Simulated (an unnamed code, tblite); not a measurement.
# The cluster Co2O2−: spin-state energies by level

Aim: set other spin states of the cluster Co2O2− against its doublet, on many levels of theory.

Computed with the unnamed code, Gaussian basis. Level: as each input shows.

Levels to be run: quartet, relaxed (GFN1-xTB, GFN2-xTB, PBE0-D4/def2-TZVPD, PBE-D4/def2-TZVPD, r2SCAN-D4/def2-TZVPD, LDA/def2-TZVPD, B3LYP-D4/def2-TZVPD, PBE-QIDH/def2-TZVPD, BHLYP-D4/def2-TZVPD, PBE+5HF/def2-TZVPD, PBE+10HF/def2-TZVPD, PBE+15HF/def2-TZVPD, PBE+50HF/def2-TZVPD, HF/STO-3G, MP2/def2-TZVPD, RPA/def2-TZVPD); sextet, relaxed (GFN1-xTB, GFN2-xTB, PBE0-D4/def2-TZVPD, PBE-D4/def2-TZVPD, r2SCAN-D4/def2-TZVPD, LDA/def2-TZVPD, B3LYP-D4/def2-TZVPD, PBE-QIDH/def2-TZVPD, BHLYP-D4/def2-TZVPD, ωB97X-V/def2-TZVPD, PBE+5HF/def2-TZVPD, PBE+10HF/def2-TZVPD, PBE+15HF/def2-TZVPD, PBE+35HF/def2-TZVPD, PBE+50HF/def2-TZVPD, HF/STO-3G); the doublet's energies come from earlier runs.

5 further runs of the same task are left out: 1 for a known fault of the program, 3 that didn't finish, 1 set aside as unsound or not needed.

### Step 1. The geometry

The geometry is that of the doublet, from an earlier relaxation (PBE-D4/def2-SVPD). At that level it is the lowest of the isomers that a small search found.

4 atoms, charge -1, spin multiplicity 2.

Atoms are counted from 1 here; the program's logs count them from 0.

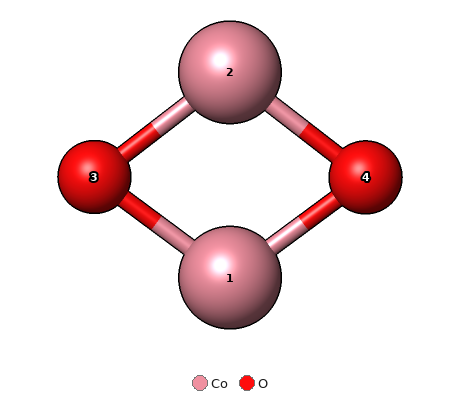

The structure; cobalt pink, oxygen red; atoms are numbered from 1 in the order of the file.

No spin-orbit coupling is included. The ion is computed in the gas phase, without counter-ions or solvent.

### Step 2. Relaxing the quartet

File in.yaml:

```yaml
crystal:
  periodic: [false, false, false]
  atoms:
    - {symbol: Co, position_ang: [-0.169669, 0.837051, 0.648452]}
    - {symbol: Co, position_ang: [0.173249, -0.854888, -0.662309]}
    - {symbol: O, position_ang: [0.820376, 0.823060, -0.828892]}
    - {symbol: O, position_ang: [-0.823957, -0.805223, 0.842738]}
basis:
  gaussian: {orbitals: def2-SVPD}
total_charge: -1
magnetization: {spin_polarized: true, initial_magnetization: 3}
hamiltonian: {xc: pbe, dispersion: d4}
scf: {lower_state_search: "off"}
output: {orbitals: {seedname: orbitals}}
relax: {f_tol: 0.02, max_steps: 100}
```

The run is started by

```bash
> dft run in.yaml --threads 4 --pin off --events-out ev --progress --plain --max-ram 3916MiB
```

Standard output, shortened:

```text
Functional definition: PBE
  name "PBE"
  cite "Perdew, Burke & Ernzerhof, Phys. Rev. Lett. 77, 3865 (1996) doi:10.1103/PhysRevLett.77.3865"
  parent pbe
[...]
1140 factors; their error is unknown
[...]
mean field -79320.86989178 eV, -2914.9882029063 hartree, gradient 2.3e-6 eV, S^2 3.829433; 0 other end points of the search recorded, 0 dependent functions left out
[...]
reference -79320.86992403 eV, -2914.9882040915 hartree; 37, 34 occupied and 77, 80 virtual orbitals, 1140 factors
relax step   1: F+E_penalty+E_count = -79320.97342718 eV  Δ(F+E_penalty+E_count) = +0.000e0 eV  max|allowed force component| = 6.525e-1 eV/Å  Δτ_max = 0.0000 Å  (141 SCF iters, accepted)
[...]
relax step   4: F+E_penalty+E_count = -79320.99709807 eV  Δ(F+E_penalty+E_count) = -4.648e-3 eV  max|allowed force component| = 1.632e-2 eV/Å  Δτ_max = 0.0116 Å  (43 SCF iters, accepted)
Total energy: -79320.99713052 eV, -2914.9928788438 hartree
Atom 0 at    -0.167364     0.826429     0.640373 Å, force     0.002018    -0.013582    -0.011439 eV/Å
Atom 1 at     0.167698    -0.826672    -0.640276 Å, force    -0.004044     0.016319     0.011726 eV/Å
Atom 2 at     0.823790     0.816039    -0.837689 Å, force    -0.007766    -0.010062     0.008782 eV/Å
Atom 3 at    -0.824125    -0.815795     0.837581 Å, force     0.009793     0.007324    -0.009069 eV/Å
Dipole moment:    -0.000059    -0.000119    -0.000156 e Å
Checks for a lower state left out: stability, starts, cluster_reference, orbital_swaps, neighbouring_geometries, increment
```

Wall time 28 s (4 threads of Intel Xeon at 2.50GHz, shared host).

Step by step:

```tsv
step	energy from step 1 (eV)	largest force component (eV/Å)
1	0.0000	0.6525
2	-0.0135	0.4583
3	-0.0190	0.3871
4	-0.0237	0.0163
```

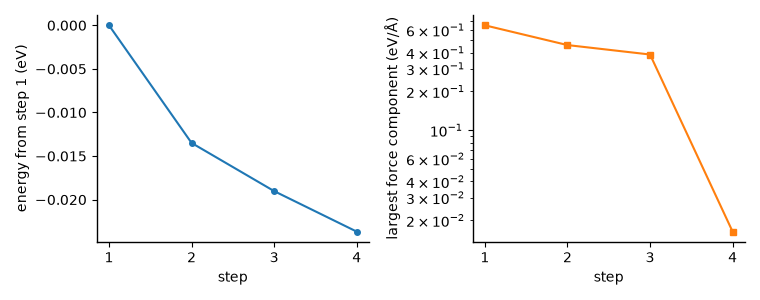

Energy and force, step by step.

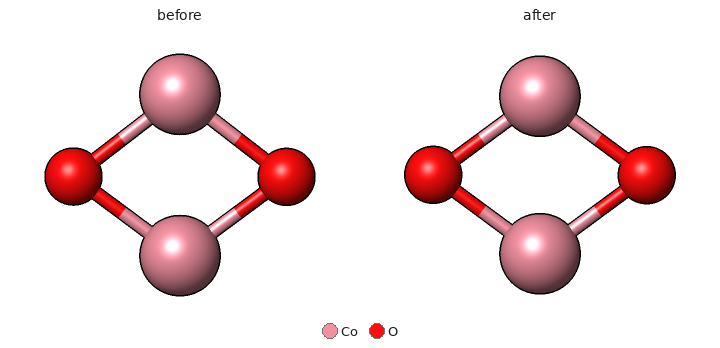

The geometry before (left) and after (right).

Close pairs (by a distance rule), those that changed most:

```tsv
bond	before (Å)	after (Å)	change (Å)
Co1–Co2	2.168	2.118	-0.050
Co2–O4	1.806	1.780	-0.026
Co2–O3	1.806	1.780	-0.026
Co1–O3	1.778	1.780	+0.001
Co1–O4	1.778	1.780	+0.001
```

### Step 3. Quartet, first pass, PBE0-D4/def2-SVP

start.molden holds the orbitals of an earlier run on this state, given as this run's starting guess.

File in.yaml:

```yaml
crystal:
  periodic: [false, false, false]
  atoms:
    - {symbol: Co, position_ang: [-0.167364, 0.826429, 0.640373]}
    - {symbol: Co, position_ang: [0.167698, -0.826672, -0.640276]}
    - {symbol: O, position_ang: [0.823790, 0.816039, -0.837689]}
    - {symbol: O, position_ang: [-0.824125, -0.815795, 0.837581]}
basis:
  gaussian: {orbitals: def2-SVP, initial_orbitals: start.molden}
total_charge: -1
magnetization: {spin_polarized: true, initial_magnetization: 3}
hamiltonian: {xc: pbe0, dispersion: d4}
output: {orbitals: {seedname: orbitals}}
```

Same command.

Standard output, shortened:

```text
Functional definition: PBE0
  name "PBE0"
  cite "Adamo & Barone, J. Chem. Phys. 110, 6158 (1999) doi:10.1063/1.478522"
  cite "Perdew, Burke & Ernzerhof, Phys. Rev. Lett. 77, 3865 (1996) doi:10.1103/PhysRevLett.77.3865"
  parent pbe
[...]
918 factors; integrals over basis functions are off by at most 5.8e-4 eV
[...]
mean field -79316.96142936 eV, -2914.8445695616 hartree, gradient 7.3e-6 eV, S^2 4.212645; 9 other end points of the search recorded, 0 dependent functions left out
reference -79316.96145900 eV, -2914.8445706506 hartree; 37, 34 occupied and 53, 56 virtual orbitals, 918 factors
Total energy: -79317.04751242 eV, -2914.8477330556 hartree
```

Run time: 92 s. Hardware: 4 threads of Intel Xeon at 2.50GHz, shared host.

HOMO 0.87 eV, LUMO 3.26 eV (over both spins); ⟨S²⟩ 4.213 (pure: 3.75). Doubts: spin contamination, highest occupied level lies above zero.

### Step 4. Quartet, GFN1-xTB

Tight binding, by tblite at 300 K electronic temperature and without a spin-polarisation term:

```python
tblite.interface.Calculator('GFN1-xTB', numbers, positions, charge=-1, uhf=3).singlepoint()
```

Energy -450.3700 eV.

### Step 5. Quartet, GFN2-xTB

Tight binding, by tblite at 300 K electronic temperature and without a spin-polarisation term:

```python
tblite.interface.Calculator('GFN2-xTB', numbers, positions, charge=-1, uhf=3).singlepoint()
```

Energy -422.7216 eV.

### Step 6. Quartet, PBE0-D4/def2-TZVPD

in.yaml: that of step 3 with these lines changed.

```diff
@@ -8,3 +8,3 @@
 basis:
-  gaussian: {orbitals: def2-SVP, initial_orbitals: start.molden}
+  gaussian: {orbitals: def2-TZVPD, initial_orbitals: start.molden}
 total_charge: -1
@@ -12,2 +12,3 @@
 hamiltonian: {xc: pbe0, dispersion: d4}
+scf: {omitted_lower_state_checks: [starts]}
 output: {orbitals: {seedname: orbitals}}
```

Launched as before.

Standard output, shortened:

```text
Functional definition: PBE0
  name "PBE0"
  cite "Adamo & Barone, J. Chem. Phys. 110, 6158 (1999) doi:10.1063/1.478522"
  cite "Perdew, Burke & Ernzerhof, Phys. Rev. Lett. 77, 3865 (1996) doi:10.1103/PhysRevLett.77.3865"
  parent pbe
[...]
1498 factors; their error is unknown
[...]
mean field -79333.48231834 eV, -2915.4517010334 hartree, gradient 9.4e-6 eV, S^2 4.185702; 0 other end points of the search recorded, 0 dependent functions left out
reference -79333.48234625 eV, -2915.4517020591 hartree; 37, 34 occupied and 139, 142 virtual orbitals, 1498 factors
Total energy: -79333.56839968 eV, -2915.4548644641 hartree
Checks for a lower state left out: starts
```

It took 1.9 min on 4 threads of Intel Xeon at 2.50GHz, shared host; peak memory 1 GiB.

Report: HOMO 0.24 eV, LUMO 2.56 eV (over both spins); ⟨S²⟩ 4.186 (pure: 3.75). Doubts: spin contamination, highest occupied level lies above zero.

### Step 7. Quartet, PBE-D4/def2-TZVPD

in.yaml: that of step 6 with these lines changed.

```diff
@@ -11,3 +11,3 @@
 magnetization: {spin_polarized: true, initial_magnetization: 3}
-hamiltonian: {xc: pbe0, dispersion: d4}
+hamiltonian: {xc: pbe, dispersion: d4}
 scf: {omitted_lower_state_checks: [starts]}
```

Launched as before.

Standard output, shortened:

```text
Functional definition: PBE
  name "PBE"
  cite "Perdew, Burke & Ernzerhof, Phys. Rev. Lett. 77, 3865 (1996) doi:10.1103/PhysRevLett.77.3865"
  parent pbe
[...]
1294 factors; their error is unknown
[...]
mean field -79336.04322507 eV, -2915.5458126196 hartree, gradient 2.6e-6 eV, S^2 3.772162; 0 other end points of the search recorded, 0 dependent functions left out
reference -79336.04325948 eV, -2915.5458138843 hartree; 37, 34 occupied and 139, 142 virtual orbitals, 1294 factors
Total energy: -79336.14686073 eV, -2915.5496211600 hartree
Checks for a lower state left out: starts
```

Wall time 22 s (4 threads of Intel Xeon at 2.50GHz, shared host).

Report: HOMO 1.07 eV, LUMO 1.55 eV (over both spins); ⟨S²⟩ 3.772 (pure: 3.75). Doubts: highest occupied level lies above zero.

### Step 8. Quartet, r2SCAN-D4/def2-TZVPD

in.yaml: that of step 7 with these lines changed.

```diff
@@ -11,3 +11,3 @@
 magnetization: {spin_polarized: true, initial_magnetization: 3}
-hamiltonian: {xc: pbe, dispersion: d4}
+hamiltonian: {xc: r2scan, dispersion: d4}
 scf: {omitted_lower_state_checks: [starts]}
```

The command is unchanged.

Standard output, shortened:

```text
Functional definition: r2SCAN
  name "r2SCAN"
  cite "Furness, Kaplan, Ning, Perdew & Sun, J. Phys. Chem. Lett. 11, 8208 (2020) doi:10.1021/acs.jpclett.0c02405"
  cite "Furness, Kaplan, Ning, Perdew & Sun, J. Phys. Chem. Lett. 11, 9248 (2020) doi:10.1021/acs.jpclett.0c03077"
  parent r2scan
[...]
1294 factors; their error is unknown
[...]
mean field -79349.29274227 eV, -2916.0327233960 hartree, gradient 4.2e-6 eV, S^2 4.226406; 0 other end points of the search recorded, 0 dependent functions left out
reference -79349.29277057 eV, -2916.0327244360 hartree; 37, 34 occupied and 139, 142 virtual orbitals, 1294 factors
Total energy: -79349.31356876 eV, -2916.0334887553 hartree
Checks for a lower state left out: starts
```

It took 42 s on 4 threads of Intel Xeon at 2.50GHz, shared host; peak memory 0.59 GiB.

Report: HOMO 0.78 eV, LUMO 1.55 eV (over both spins); ⟨S²⟩ 4.226 (pure: 3.75). Doubts: spin contamination, highest occupied level lies above zero.

### Step 9. Quartet, LDA/def2-TZVPD

in.yaml: that of step 8 with these lines changed.

```diff
@@ -11,3 +11,3 @@
 magnetization: {spin_polarized: true, initial_magnetization: 3}
-hamiltonian: {xc: r2scan, dispersion: d4}
+hamiltonian: {xc: lda}
 scf: {omitted_lower_state_checks: [starts]}
```

Same command.

Standard output, shortened:

```text
Functional definition: SPW92
  name "SPW92"
  cite "Dirac, Proc. Camb. Phil. Soc. 26, 376 (1930) doi:10.1017/S0305004100016108"
  cite "Slater, Phys. Rev. 81, 385 (1951) doi:10.1103/PhysRev.81.385"
  cite "Perdew & Wang, Phys. Rev. B 45, 13244 (1992) doi:10.1103/PhysRevB.45.13244"
[...]
1294 factors; their error is unknown
[...]
mean field -79186.16812617 eV, -2910.0380043241 hartree, gradient 1.9e-6 eV, S^2 3.778010; 0 other end points of the search recorded, 0 dependent functions left out
reference -79186.16815921 eV, -2910.0380055383 hartree; 37, 34 occupied and 139, 142 virtual orbitals, 1294 factors
Total energy: -79186.16815921 eV, -2910.0380055383 hartree
Checks for a lower state left out: starts
```

Run time: 8 s. Hardware: 4 threads of Intel Xeon at 2.50GHz, shared host.

Report: HOMO 0.94 eV, LUMO 1.14 eV (over both spins); ⟨S²⟩ 3.778 (pure: 3.75). Doubts: highest occupied level lies above zero.

### Step 10. Quartet, B3LYP-D4/def2-TZVPD

in.yaml: that of step 9 with these lines changed.

```diff
@@ -11,3 +11,3 @@
 magnetization: {spin_polarized: true, initial_magnetization: 3}
-hamiltonian: {xc: lda}
+hamiltonian: {xc: {name: B3LYP}, dispersion: d4}
 scf: {omitted_lower_state_checks: [starts]}
```

Launched as before.

Standard output, shortened:

```text
Functional definition: B3LYP
  name "B3LYP"
  cite "Stephens, Devlin, Chabalowski & Frisch, J. Phys. Chem. 98, 11623 (1994) doi:10.1021/j100096a001"
  cite "Becke, Phys. Rev. A 38, 3098 (1988) doi:10.1103/PhysRevA.38.3098"
  cite "Lee, Yang & Parr, Phys. Rev. B 37, 785 (1988) doi:10.1103/PhysRevB.37.785"
  cite "Vosko, Wilk & Nusair, Can. J. Phys. 58, 1200 (1980) doi:10.1139/p80-159"
[...]
1406 factors; their error is unknown
[...]
mean field -79353.04834827 eV, -2916.1707393708 hartree, gradient 8.2e-6 eV, S^2 4.047090; 0 other end points of the search recorded, 0 dependent functions left out
reference -79353.04853847 eV, -2916.1707463606 hartree; 37, 34 occupied and 139, 142 virtual orbitals, 1406 factors
Total energy: -79353.22072535 eV, -2916.1770741117 hartree
Checks for a lower state left out: starts
```

Run time: 58 s. Hardware: 4 threads of Intel Xeon at 2.50GHz, shared host; peak memory 1.1 GiB.

From the report: HOMO 0.26 eV, LUMO 2.26 eV (over both spins); ⟨S²⟩ 4.047 (pure: 3.75). Doubts: spin contamination, highest occupied level lies above zero.

### Step 11. Quartet, PBE-QIDH/def2-TZVPD

in.yaml: that of step 10 with these lines changed.

```diff
@@ -11,4 +11,3 @@
 magnetization: {spin_polarized: true, initial_magnetization: 3}
-hamiltonian: {xc: {name: B3LYP}, dispersion: d4}
+hamiltonian: {xc: {name: PBE-QIDH}}
 scf: {omitted_lower_state_checks: [starts]}
-output: {orbitals: {seedname: orbitals}}
```

The command is unchanged.

Standard output, shortened:

```text
Functional definition: PBE-QIDH
  name "PBE-QIDH"
  cite "Brémond, Sancho-García, Pérez-Jiménez & Adamo, J. Chem. Phys. 141, 031101 (2014) doi:10.1063/1.4890314"
  cite "Perdew, Burke & Ernzerhof, Phys. Rev. Lett. 77, 3865 (1996) doi:10.1103/PhysRevLett.77.3865"
[...]
1386 factors; integrals over basis functions are off by at most 4.9e-4 eV
[...]
mean field -79305.74786965 eV, -2914.4324788430 hartree, gradient 7.9e-9 eV, S^2 5.641936; 0 other end points of the search recorded, 0 dependent functions left out
12 core orbitals not correlated: weight in the atoms' cores, before any rotation towards them, 1.000 or more for the frozen orbitals, at most 0.000 for the correlated occupied ones
reference -79305.74788081 eV, -2914.4324792531 hartree; 25, 22 occupied and 139, 142 virtual orbitals, 1386 factors
second order -48.54551259 eV of doubles, -0.00000000 eV of singles
Total energy: -79321.92971834 eV, -2915.0271508139 hartree
Checks for a lower state left out: starts
```

Wall time 2.4 min (4 threads of Intel Xeon at 2.50GHz, shared host); peak memory 0.86 GiB.

Report: ⟨S²⟩ 5.642 (pure: 3.75). Doubts: spin contamination.

### Step 12. Quartet, BHLYP-D4/def2-TZVPD

in.yaml: that of step 11 with these lines changed.

```diff
@@ -11,3 +11,4 @@
 magnetization: {spin_polarized: true, initial_magnetization: 3}
-hamiltonian: {xc: {name: PBE-QIDH}}
+hamiltonian: {xc: {name: BHLYP}, dispersion: d4}
 scf: {omitted_lower_state_checks: [starts]}
+output: {orbitals: {seedname: orbitals}}
```

Same command.

Standard output, shortened:

```text
Functional definition: BHLYP
  name "BHLYP"
  cite "Becke, J. Chem. Phys. 98, 1372 (1993) doi:10.1063/1.464304"
  cite "Becke, Phys. Rev. A 38, 3098 (1988) doi:10.1103/PhysRevA.38.3098"
  cite "Lee, Yang & Parr, Phys. Rev. B 37, 785 (1988) doi:10.1103/PhysRevB.37.785"
[...]
1616 factors; their error is unknown
[...]
mean field -79344.56083405 eV, -2915.8588289764 hartree, gradient 6.3e-6 eV, S^2 5.199135; 0 other end points of the search recorded, 0 dependent functions left out
reference -79344.56096555 eV, -2915.8588338090 hartree; 37, 34 occupied and 139, 142 virtual orbitals, 1616 factors
Total energy: -79344.71225656 eV, -2915.8643936508 hartree
Checks for a lower state left out: starts
```

Wall time 71 s (4 threads of Intel Xeon at 2.50GHz, shared host); peak memory 1.1 GiB.

From the report: HOMO 0.08 eV, LUMO 2.67 eV (over both spins); ⟨S²⟩ 5.199 (pure: 3.75). Doubts: spin contamination, highest occupied level lies above zero.

### Step 13. Quartet, PBE+5HF/def2-TZVPD

in.yaml: that of step 12 with these lines changed.

```diff
@@ -11,3 +11,3 @@
 magnetization: {spin_polarized: true, initial_magnetization: 3}
-hamiltonian: {xc: {name: BHLYP}, dispersion: d4}
+hamiltonian: {xc: {text: "exchange = 0.95*pbe_x + 0.05*exact_x\ncorrelation = pbe_c"}}
 scf: {omitted_lower_state_checks: [starts]}
```

The command is unchanged.

Standard output, shortened:

```text
Functional definition: unnamed
[...]
1294 factors; their error is unknown
[...]
mean field -79335.23541040 eV, -2915.5161259784 hartree, gradient 9.4e-6 eV, S^2 3.929587; 0 other end points of the search recorded, 0 dependent functions left out
reference -79335.23544256 eV, -2915.5161271600 hartree; 37, 34 occupied and 139, 142 virtual orbitals, 1294 factors
Total energy: -79335.23544256 eV, -2915.5161271600 hartree
Checks for a lower state left out: starts
```

It took 79 s on 4 threads of Intel Xeon at 2.50GHz, shared host; peak memory 1.1 GiB.

HOMO 0.86 eV, LUMO 1.86 eV (over both spins); ⟨S²⟩ 3.930 (pure: 3.75). Doubts: spin contamination, highest occupied level lies above zero.

### Step 14. Quartet, PBE+10HF/def2-TZVPD

in.yaml: that of step 13 with these lines changed.

```diff
@@ -11,3 +11,3 @@
 magnetization: {spin_polarized: true, initial_magnetization: 3}
-hamiltonian: {xc: {text: "exchange = 0.95*pbe_x + 0.05*exact_x\ncorrelation = pbe_c"}}
+hamiltonian: {xc: {text: "exchange = 0.90*pbe_x + 0.10*exact_x\ncorrelation = pbe_c"}}
 scf: {omitted_lower_state_checks: [starts]}
```

Launched as before.

Standard output, shortened:

```text
Functional definition: unnamed
[...]
1322 factors; their error is unknown
[...]
mean field -79334.66211458 eV, -2915.4950577453 hartree, gradient 7.9e-6 eV, S^2 3.945090; 0 other end points of the search recorded, 0 dependent functions left out
reference -79334.66214586 eV, -2915.4950588950 hartree; 37, 34 occupied and 139, 142 virtual orbitals, 1322 factors
Total energy: -79334.66214586 eV, -2915.4950588950 hartree
Checks for a lower state left out: starts
```

It took 49 s on 4 threads of Intel Xeon at 2.50GHz, shared host; peak memory 1.1 GiB.

Report: HOMO 0.68 eV, LUMO 2.03 eV (over both spins); ⟨S²⟩ 3.945 (pure: 3.75). Doubts: spin contamination, highest occupied level lies above zero.

### Step 15. Quartet, PBE+15HF/def2-TZVPD

in.yaml: that of step 14 with these lines changed.

```diff
@@ -11,3 +11,3 @@
 magnetization: {spin_polarized: true, initial_magnetization: 3}
-hamiltonian: {xc: {text: "exchange = 0.90*pbe_x + 0.10*exact_x\ncorrelation = pbe_c"}}
+hamiltonian: {xc: {text: "exchange = 0.85*pbe_x + 0.15*exact_x\ncorrelation = pbe_c"}}
 scf: {omitted_lower_state_checks: [starts]}
```

The command is unchanged.

Standard output, shortened:

```text
Functional definition: unnamed
[...]
1396 factors; their error is unknown
[...]
mean field -79334.19997781 eV, -2915.4780745322 hartree, gradient 6.0e-6 eV, S^2 4.020585; 0 other end points of the search recorded, 0 dependent functions left out
reference -79334.20000793 eV, -2915.4780756392 hartree; 37, 34 occupied and 139, 142 virtual orbitals, 1396 factors
Total energy: -79334.20000793 eV, -2915.4780756392 hartree
Checks for a lower state left out: starts
```

Wall time 53 s (4 threads of Intel Xeon at 2.50GHz, shared host); peak memory 1.1 GiB.

HOMO 0.53 eV, LUMO 2.21 eV (over both spins); ⟨S²⟩ 4.021 (pure: 3.75). Doubts: spin contamination, highest occupied level lies above zero.

### Step 16. Quartet, PBE+50HF/def2-TZVPD

in.yaml: that of step 15 with these lines changed.

```diff
@@ -11,3 +11,3 @@
 magnetization: {spin_polarized: true, initial_magnetization: 3}
-hamiltonian: {xc: {text: "exchange = 0.85*pbe_x + 0.15*exact_x\ncorrelation = pbe_c"}}
+hamiltonian: {xc: {text: "exchange = 0.50*pbe_x + 0.50*exact_x\ncorrelation = pbe_c"}}
 scf: {omitted_lower_state_checks: [starts]}
```

Same command.

Standard output, shortened:

```text
Functional definition: unnamed
[...]
1616 factors; their error is unknown
[...]
mean field -79332.74622866 eV, -2915.4246502366 hartree, gradient 6.4e-6 eV, S^2 5.240302; 0 other end points of the search recorded, 0 dependent functions left out
reference -79332.74624811 eV, -2915.4246509514 hartree; 37, 34 occupied and 139, 142 virtual orbitals, 1616 factors
Total energy: -79332.74624811 eV, -2915.4246509514 hartree
Checks for a lower state left out: starts
```

It took 66 s on 4 threads of Intel Xeon at 2.50GHz, shared host; peak memory 1.1 GiB.

HOMO -0.04 eV, LUMO 2.72 eV (over both spins); ⟨S²⟩ 5.240 (pure: 3.75). Doubts: spin contamination.

### Step 17. Quartet, HF/STO-3G

in.yaml: that of step 16 with these lines changed.

```diff
@@ -8,6 +8,6 @@
 basis:
-  gaussian: {orbitals: def2-TZVPD, initial_orbitals: start.molden}
+  gaussian: {orbitals: STO-3G}
 total_charge: -1
 magnetization: {spin_polarized: true, initial_magnetization: 3}
-hamiltonian: {xc: {text: "exchange = 0.50*pbe_x + 0.50*exact_x\ncorrelation = pbe_c"}}
+hamiltonian: {xc: hf}
 scf: {omitted_lower_state_checks: [starts]}
```

Same command.

Standard output, shortened:

```text
Functional definition: HF
  name "HF"
  cite "Fock, Z. Phys. 61, 126 (1930) doi:10.1007/BF01340294"
  parent pbe
[...]
460 factors; integrals over basis functions are off by at most 4.9e-4 eV
[...]
a density is far from that of the atoms, so the factors are made again for it
522 factors; integrals over basis functions are off by at most 2.5e-5 eV
[...]
mean field -78377.10660025 eV, -2880.3055416481 hartree, gradient 7.3e-6 eV, S^2 6.853182; 0 other end points of the search recorded, 0 dependent functions left out
reference -78377.10660025 eV, -2880.3055416481 hartree; 37, 34 occupied and 9, 12 virtual orbitals, 522 factors
Total energy: -78377.10660025 eV, -2880.3055416481 hartree
Checks for a lower state left out: starts
```

Wall time 8.5 s (4 threads of Intel Xeon at 2.50GHz, shared host).

HOMO 0.57 eV, LUMO 8.65 eV (over both spins); ⟨S²⟩ 6.853 (pure: 3.75). Doubts: spin contamination, highest occupied level lies above zero.

[end of part 1 of 3]
